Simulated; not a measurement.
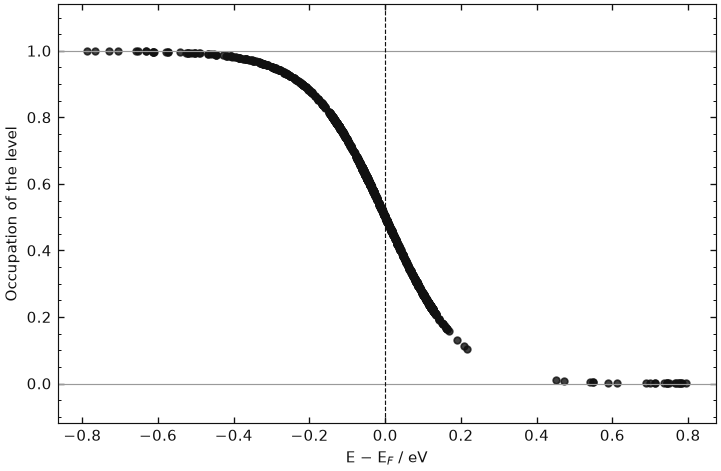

Occupations of the one-electron levels of the k mesh against their energy, from a run on GdO, space group F-43m (No. 216), 4 atoms in the cell, with the program.

Name the smearing function and its width.

Answer. Fermi-Dirac smearing with a width of 0.1 eV. The occupations stay between 0 and 1 and have long exponential tails; the slope at the Fermi level is 1/(4 × width).

Run time: the run behind this (4 atoms in its input) took 85 s of wall time on one thread of Arm Neoverse N1. The host was shared, so the time is rough. The program was a development build.
